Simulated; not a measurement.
# Phonon dispersion of diamond

Diamond (C) in the cubic space group Fd3̄m, with a = 3.531 Å. The plot shows phonons computed with LDA by finite displacements in a 4 × 4 × 4 supercell (a plane-wave cutoff of 420 eV and 12 × 12 × 12 k-points for the unit cell), at the computed lattice constants. The density of states is smoothed a little.

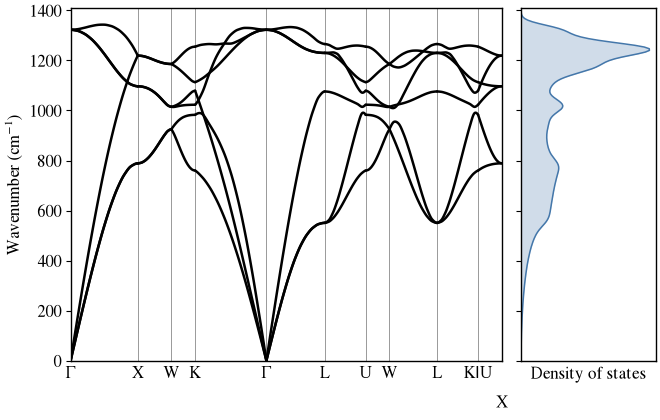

With two atoms in the primitive cell there are six branches, three of them acoustic. On the lines shown the spectrum ends at 1343 cm⁻¹, between Γ and X, about 50 % of the way from Γ. The slopes of the acoustic branches next to Γ give speeds of sound towards X of 12.2 km/s for the two transverse waves and 17.5 km/s for the longitudinal one. With these modes the heat capacity at 300 K is 25 % of the Dulong–Petit value.

The run (finite-displacement phonons and thermal conductivity, LDA, C, 2 atoms in the unit cell, k-mesh 12×12×12, cutoff 420 eV, supercell 4×4×4, third-order supercell 4×4×4, dense mesh 29×29×29) took 80 s on 1 × NVIDIA GB200 (shared by up to 2 runs) with 18 threads of Arm Neoverse V2, shared host.
